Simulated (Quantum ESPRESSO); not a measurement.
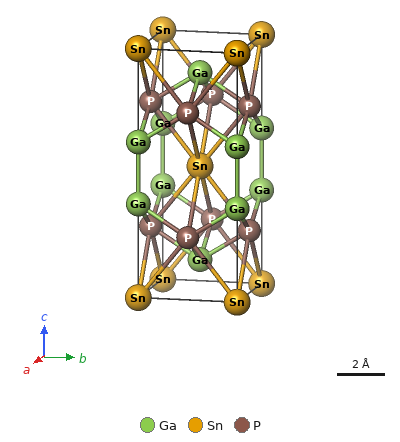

*The structure (ball-and-stick view of the cell 2 times as large as that of the calculation, set on its symmetry axes, seen slightly off an axis). An atom can appear more than once, as a periodic image.*

# Run report: Ga$_{2}$SnP$_{2}$, projected density-of-states run (part 1 of 2)

System: Ga$_{2}$SnP$_{2}$ (I4/mmm, 5 atoms in the cell).
Method: Kohn-Sham DFT of a periodic cell, PBEsol with D3(BJ), PseudoDojo 0.4.1 SR PBE standard, no spin polarisation (Quantum ESPRESSO 7.5).

The structure was made by swapping elements on the sites of another compound; it need not be a known phase.

## The input
```
&CONTROL
  calculation = 'scf'
  prefix = 'pwscf'
  outdir = './tmp'
  pseudo_dir = './pseudo'
  tprnfor = .true.
  tstress = .true.
  disk_io = 'low'
/
&SYSTEM
  ibrav = 0
  nat = 5
  ntyp = 3
  ecutwfc = 80
  nbnd = 34
  input_dft = 'pbesol'
  occupations = 'tetrahedra_opt'
  vdw_corr = 'grimme-d3'
  dftd3_version = 4
/
&ELECTRONS
  conv_thr = 1d-09
  electron_maxstep = 120
  mixing_beta = 0.5
/
ATOMIC_SPECIES
Ga    69.7230 Ga.upf
Sn   118.7100 Sn.upf
P     30.9738 P.upf
CELL_PARAMETERS angstrom
  -2.2017900600    2.2017900600    5.4865330200
   2.2017900600   -2.2017900600    5.4865330200
   2.2017900600    2.2017900600   -5.4865330200
ATOMIC_POSITIONS crystal
Ga     0.3754900100    0.3754900100    0.0000000000
Ga     0.6245099900    0.6245099900    0.0000000000
Sn     0.0000000000    0.0000000000    0.0000000000
P      0.7500000000    0.2500000000    0.5000000000
P      0.2500000000    0.7500000000    0.5000000000
K_POINTS automatic
6 6 6 1 1 1
```

## File nscf.in
```
&CONTROL
  calculation = 'nscf'
  prefix = 'pwscf'
  outdir = './tmp'
  pseudo_dir = './pseudo'
  disk_io = 'low'
/
&SYSTEM
  ibrav = 0
  nat = 5
  ntyp = 3
  ecutwfc = 80
  nbnd = 34
  input_dft = 'pbesol'
  occupations = 'tetrahedra_opt'
  vdw_corr = 'grimme-d3'
  dftd3_version = 4
/
&ELECTRONS
  conv_thr = 1d-08
  electron_maxstep = 120
  mixing_beta = 0.5
/
ATOMIC_SPECIES
Ga    69.7230 Ga.upf
Sn   118.7100 Sn.upf
P     30.9738 P.upf
CELL_PARAMETERS angstrom
  -2.2017900600    2.2017900600    5.4865330200
   2.2017900600   -2.2017900600    5.4865330200
   2.2017900600    2.2017900600   -5.4865330200
ATOMIC_POSITIONS crystal
Ga     0.3754900100    0.3754900100    0.0000000000
Ga     0.6245099900    0.6245099900    0.0000000000
Sn     0.0000000000    0.0000000000    0.0000000000
P      0.7500000000    0.2500000000    0.5000000000
P      0.2500000000    0.7500000000    0.5000000000
K_POINTS automatic
9 9 9 0 0 0
```

## File projwfc.in
```
&PROJWFC
  prefix = 'pwscf'
  outdir = './tmp'
  filpdos = 'p'
  Emin = -6
  Emax = 19
  DeltaE = 0.05
/
```

Run as:
```bash
OMP_NUM_THREADS=1 pw.x -in pw.in > pw.out
OMP_NUM_THREADS=1 pw.x -in nscf.in > nscf.out
OMP_NUM_THREADS=1 projwfc.x -in projwfc.in > projwfc.out
```

## Log
```
This program is part of the open-source Quantum ESPRESSO suite
     for quantum simulation of materials; please cite
         "P. Giannozzi et al., J. Phys.:Condens. Matter 21 395502 (2009);
         "P. Giannozzi et al., J. Phys.:Condens. Matter 29 465901 (2017);
         "P. Giannozzi et al., J. Chem. Phys. 152 154105 (2020);
          URL
     in publications or presentations arising from this work. More details at

     Message from routine iosys:
     BEWARE:  force calculation with tetrahedra (not recommanded)
     Message from routine iosys:
     BEWARE: stress calculation with tetrahedra (not recommanded)

     IMPORTANT: XC functional enforced from input :
     Exchange-correlation= PBESOL
                           (   1   4  10   8   0   0   0)
     Any further DFT definition will be discarded
     Please, verify this is what you really want

     Message from routine setup:
     using ibrav=0 with symmetry is DISCOURAGED, use correct ibrav instead
     [opt_tetra]  Optimized tetrahedron method is used.

     G-vector sticks info
     --------------------
     sticks:   dense  smooth     PW     G-vecs:    dense   smooth      PW
     Sum        3095    3095    905                69391    69391   10875

     Using Slab Decomposition

     bravais-lattice index     =            0
     lattice parameter (alat)  =      11.9214  a.u.
     unit-cell volume          =     717.9702 (a.u.)^3
     number of atoms/cell      =            5
     number of atomic types    =            3
     number of electrons       =        50.00
     number of Kohn-Sham states=           34
     kinetic-energy cutoff     =      80.0000  Ry
     charge density cutoff     =     320.0000  Ry
     scf convergence threshold =      1.0E-09
     mixing beta               =       0.5000
     number of iterations used =            8  plain     mixing
     Exchange-correlation= PBESOL
                           (   1   4  10   8   0   0   0)

     celldm(1)=  11.921432  celldm(2)=   0.000000  celldm(3)=   0.000000
     celldm(4)=   0.000000  celldm(5)=   0.000000  celldm(6)=   0.000000

     crystal axes: (cart. coord. in units of alat)
               a(1) = (  -0.349017   0.349017   0.869698 )
               a(2) = (   0.349017  -0.349017   0.869698 )
               a(3) = (   0.349017   0.349017  -0.869698 )

     reciprocal axes: (cart. coord. in units 2 pi/alat)
               b(1) = ( -0.000000  1.432596  0.574912 )
               b(2) = (  1.432596 -0.000000  0.574912 )
               b(3) = (  1.432596  1.432596  0.000000 )

     PseudoPot. # 1 for Ga read from file:
     Ga.upf
     Pseudo is Norm-conserving + core correction, Zval = 13.0
     Generated using ONCVPSP code by D. R. Hamann
     Using radial grid of 1902 points,  6 beta functions with:
                l(1) =   0
                l(2) =   0
                l(3) =   1
                l(4) =   1
                l(5) =   2
                l(6) =   2

     PseudoPot. # 2 for Sn read from file:
     Sn.upf
     Pseudo is Norm-conserving + core correction, Zval = 14.0
     Generated using ONCVPSP code by D. R. Hamann
     Using radial grid of 1628 points,  6 beta functions with:
                l(1) =   0
                l(2) =   0
                l(3) =   1
                l(4) =   1
                l(5) =   2
                l(6) =   2

     PseudoPot. # 3 for P  read from file:
     P.upf
     Pseudo is Norm-conserving + core correction, Zval =  5.0
     Generated using ONCVPSP code by D. R. Hamann
     Using radial grid of 1298 points,  6 beta functions with:
                l(1) =   0
                l(2) =   0
                l(3) =   1
                l(4) =   1
                l(5) =   2
                l(6) =   2

     atomic species   valence    mass     pseudopotential
     Ga               13.00    69.72300     Ga( 1.00)
     Sn               14.00   118.71000     Sn( 1.00)
     P                 5.00    30.97380     P ( 1.00)

     16 Sym. Ops., with inversion, found

   Cartesian axes

     site n.     atom                  positions (alat units)
         1        Ga     tau(   1) = (   0.0000000   0.0000000   0.6531258  )
         2        Ga     tau(   2) = (  -0.0000000  -0.0000000   1.0862701  )
         3        Sn     tau(   3) = (   0.0000000   0.0000000   0.0000000  )
         4        P      tau(   4) = (  -0.0000000   0.3490168   0.4348490  )
         5        P      tau(   5) = (   0.3490168   0.0000000   0.4348490  )

     --------------------------------------------
     DFT-D3 Dispersion Correction (3-body terms):
     --------------------------------------------
       Reference C6 values for interpolation:

         atom   Coordination number   C6
         P          0.000           383.38
         P          0.995           361.25
         P          2.010           351.11
         P          2.986           303.38
         Ga         0.000           967.50
         Ga         0.960           843.30
         Ga         1.931           515.75
         Ga         2.923           344.63
         Sn         0.000          1255.14
         Sn         0.951          1084.09
         Sn         1.950          1010.83
         Sn         2.926           818.29
         Sn         3.912           672.20

       Values used:

         atom   Coordination number  R0_AB[au]  C6      C8
         Ga         5.587            3.740    344.63  38742.74
         Ga         5.587            3.740    344.63  38742.74
         Sn         3.471            3.957    728.05  91378.09
         P          5.435            3.309    303.38  16807.02
         P          5.435            3.309    303.38  16807.02

         Molecular C6 ( Ry / a.u.^6 ) =      9784.64

     number of k points=    28 (tetrahedron method)
                       cart. coord. in units 2pi/alat
        k(    1) = (   0.2387660   0.2387660   0.0958187), wk =   0.0740741
        k(    2) = (   0.4775319   0.4775319   0.0958187), wk =   0.0740741
        k(    3) = (   0.7162979   0.7162979   0.0958187), wk =   0.0370370
        k(    4) = (   0.0000000   0.0000000   0.0958187), wk =   0.0185185
        k(    5) = (   0.4775319   0.2387660   0.1916374), wk =   0.1481481
        k(    6) = (   0.7162979   0.4775319   0.1916374), wk =   0.1481481
        k(    7) = (  -0.0000000  -0.2387660   0.1916374), wk =   0.0740741
        k(    8) = (   0.7162979   0.2387660   0.2874561), wk =   0.0740741
        k(    9) = (   0.9550638   0.4775319   0.2874561), wk =   0.0740741
        k(   10) = (   0.0000000  -0.4775319   0.2874561), wk =   0.0740741
        k(   11) = (   0.2387660  -0.2387660   0.2874561), wk =   0.0740741
        k(   12) = (   0.0000000   0.7162979  -0.1916374), wk =   0.0740741
        k(   13) = (  -1.1938298  -0.4775319  -0.1916374), wk =   0.1481481
        k(   14) = (   0.0000000   0.4775319  -0.0958187), wk =   0.0740741
        k(   15) = (   0.2387660   0.7162979  -0.0958187), wk =   0.1481481
        k(   16) = (  -0.9550638  -0.4775319  -0.0958187), wk =   0.0740741
        k(   17) = (   0.0000000   0.2387660   0.0000000), wk =   0.0370370
        k(   18) = (   0.2387660   0.4775319   0.0000000), wk =   0.0740741
        k(   19) = (   0.4775319   0.7162979   0.0000000), wk =   0.0740741
        k(   20) = (   0.7162979   0.7162979   0.2874561), wk =   0.0185185
        k(   21) = (  -0.0000000  -0.0000000   0.2874561), wk =   0.0185185
        k(   22) = (  -0.0000000  -0.2387660   0.3832748), wk =   0.0740741
        k(   23) = (  -0.0000000   0.9550638  -0.0958187), wk =   0.0740741
        k(   24) = (  -1.1938298  -0.2387660  -0.0958187), wk =   0.0740741
        k(   25) = (   0.0000000   0.7162979   0.0000000), wk =   0.0370370
        k(   26) = (   0.2387660   0.9550638   0.0000000), wk =   0.0740741
        k(   27) = (  -0.0000000  -0.0000000   0.4790935), wk =   0.0185185
        k(   28) = (  -0.0000000   1.1938298  -0.0000000), wk =   0.0370370

     Dense  grid:    69391 G-vectors     FFT dimensions: (  72,  72,  72)

     Initial potential from superposition of free atoms

     starting charge      49.9928, renormalised to      50.0000
     Starting wfcs are   35 randomized atomic wfcs

     Self-consistent Calculation

     iteration #  1     ecut=    80.00 Ry     beta= 0.50
     Davidson diagonalization with overlap
     ethr =  1.00E-02,  avg # of iterations =  4.2

     Threshold (ethr) on eigenvalues was too large:
     Diagonalizing with lowered threshold

     Davidson diagonalization with overlap
     ethr =  3.35E-04,  avg # of iterations =  2.7

     total energy              =    -489.82298559 Ry
     estimated scf accuracy    <       0.16899833 Ry

     iteration #  2     ecut=    80.00 Ry     beta= 0.50
     Davidson diagonalization with overlap
     ethr =  3.38E-04,  avg # of iterations =  2.4

     total energy              =    -489.84528725 Ry
     estimated scf accuracy    <       0.26413948 Ry

     iteration #  3     ecut=    80.00 Ry     beta= 0.50
     Davidson diagonalization with overlap
     ethr =  3.38E-04,  avg # of iterations =  2.0

     total energy              =    -489.88811214 Ry
     estimated scf accuracy    <       0.00356327 Ry

     iteration #  4     ecut=    80.00 Ry     beta= 0.50
     Davidson diagonalization with overlap
     ethr =  7.13E-06,  avg # of iterations =  7.2

     total energy              =    -489.88861230 Ry
     estimated scf accuracy    <       0.00033060 Ry

     iteration #  5     ecut=    80.00 Ry     beta= 0.50
     Davidson diagonalization with overlap
     ethr =  6.61E-07,  avg # of iterations =  2.0

     total energy              =    -489.88862950 Ry
     estimated scf accuracy    <       0.00002935 Ry

     iteration #  6     ecut=    80.00 Ry     beta= 0.50
     Davidson diagonalization with overlap
     ethr =  5.87E-08,  avg # of iterations =  2.6

     total energy              =    -489.88863251 Ry
     estimated scf accuracy    <       0.00000072 Ry

     iteration #  7     ecut=    80.00 Ry     beta= 0.50
     Davidson diagonalization with overlap
     ethr =  1.44E-09,  avg # of iterations =  4.0

     total energy              =    -489.88863284 Ry
     estimated scf accuracy    <       0.00000010 Ry

     iteration #  8     ecut=    80.00 Ry     beta= 0.50
     Davidson diagonalization with overlap
     ethr =  2.03E-10,  avg # of iterations =  2.0

     total energy              =    -489.88863285 Ry
     estimated scf accuracy    <       0.00000001 Ry

     iteration #  9     ecut=    80.00 Ry     beta= 0.50
     Davidson diagonalization with overlap
     ethr =  2.09E-11,  avg # of iterations =  2.4

     End of self-consistent calculation

          k = 0.2388 0.2388 0.0958 (  8643 PWs)   bands (ev):

   -12.6162 -12.6140 -12.6065 -12.6064 -12.6036  -5.6664  -5.6363  -5.6294
    -5.6132  -5.5915  -5.5636  -5.5528  -5.5516  -5.5374  -5.4730  -3.3214
     0.2567   1.7294   2.8357   4.3853   4.7855   6.1664   6.4534   7.2504
     9.3164   9.9703  10.2939  10.4616  12.0391  13.2178  13.5320  14.2557
    14.3991  15.6889

          k = 0.4775 0.4775 0.0958 (  8680 PWs)   bands (ev):

   -12.6195 -12.6080 -12.6078 -12.6069 -12.6009  -5.6685  -5.6654  -5.6289
    -5.5982  -5.5809  -5.5710  -5.5599  -5.5542  -5.5310  -5.4633  -2.2064
    -0.6561   2.0804   2.3209   3.0796   4.7376   5.0364   5.6239   9.0856
     9.1668  10.3181  10.6201  10.9295  11.3483  13.4953  13.9886  14.4171
    14.6341  15.9884

          k = 0.7163 0.7163 0.0958 (  8678 PWs)   bands (ev):

   -12.6213 -12.6088 -12.6084 -12.6034 -12.5995  -5.6821  -5.6653  -5.6297
    -5.5864  -5.5764  -5.5752  -5.5650  -5.5563  -5.5269  -5.4591  -1.1176
    -0.9985   1.1979   1.7942   2.7562   4.6119   5.7863   5.8980   7.7480
     8.0365  10.5053  11.3673  11.3887  11.3983  13.9151  13.9852  15.9905
    16.0903  16.5187

          k = 0.0000 0.0000 0.0958 (  8657 PWs)   bands (ev):

   -12.6175 -12.6147 -12.6056 -12.6056 -12.6050  -5.6672  -5.6322  -5.6170
    -5.6170  -5.5968  -5.5607  -5.5498  -5.5498  -5.5404  -5.4783  -3.7198
     0.9818   1.4010   2.9585   4.9316   4.9316   6.0453   7.8588   8.0898
     8.0898   8.2230   9.8987   9.8987  12.4671  13.2084  14.7105  15.1877
    15.1877  15.5603

          k = 0.4775 0.2388 0.1916 (  8682 PWs)   bands (ev):

   -12.6177 -12.6109 -12.6082 -12.6063 -12.6018  -5.6672  -5.6527  -5.6370
    -5.6050  -5.5835  -5.5675  -5.5535  -5.5495  -5.5374  -5.4663  -2.6990
    -0.6019   1.7643   2.7213   3.8771   4.9196   6.0281   6.6388   7.3682
     9.4551   9.9363  10.2009  10.8937  11.6963  12.8093  13.0807  14.6161
    14.8079  15.0020

          k = 0.7163 0.4775 0.1916 (  8682 PWs)   bands (ev):

   -12.6204 -12.6088 -12.6078 -12.6053 -12.6000  -5.6705  -5.6660  -5.6448
    -5.5841  -5.5749  -5.5720  -5.5596  -5.5543  -5.5356  -5.4604  -1.3858
    -1.2913   1.7997   2.0767   2.7083   4.5637   5.6643   6.4311   7.9632
     9.2115   9.7613  10.5016  10.6208  11.2451  14.0054  14.8078  15.3077
    15.6379  15.7944

          k =-0.0000-0.2388 0.1916 (  8659 PWs)   bands (ev):

   -12.6159 -12.6154 -12.6065 -12.6056 -12.6042  -5.6687  -5.6388  -5.6227
    -5.6224  -5.5911  -5.5619  -5.5484  -5.5460  -5.5389  -5.4734  -3.4732
     0.4769   1.0858   3.4167   4.9308   5.0476   5.5321   7.5499   8.3277
     8.7783   8.8850   9.4162  10.3436  12.1013  12.8917  14.0529  14.3610
    14.8930  14.9616

          k = 0.7163 0.2388 0.2875 (  8678 PWs)   bands (ev):

   -12.6185 -12.6098 -12.6090 -12.6062 -12.6005  -5.6677  -5.6603  -5.6403
    -5.5997  -5.5798  -5.5697  -5.5556  -5.5480  -5.5376  -5.4629  -1.7399
    -1.7264   2.0404   2.4347   3.6272   4.7116   6.5845   7.0668   8.1632
     8.3053   9.1426   9.3661  11.5011  11.7437  13.3772  13.4080  14.3428
    14.6533  15.6024

          k = 0.9551 0.4775 0.2875 (  8675 PWs)   bands (ev):

   -12.6195 -12.6080 -12.6078 -12.6069 -12.6009  -5.6667  -5.6584  -5.6529
    -5.5900  -5.5733  -5.5719  -5.5550  -5.5476  -5.5436  -5.4619  -2.1070
    -0.7099   1.6571   1.9938   3.3605   4.9069   5.5010   6.6590   8.4758
     8.8019   9.8442   9.8680  10.9033  11.5420  12.9867  14.4014  14.9562
    15.1697  15.6801

          k = 0.0000-0.4775 0.2875 (  8667 PWs)   bands (ev):
```

Cost: the Quantum ESPRESSO run behind this (5 atoms in its input) needed 3.7 min on one thread of AMD EPYC 9R45 (Zen 5). The host was shared with other jobs, which can slow a run.
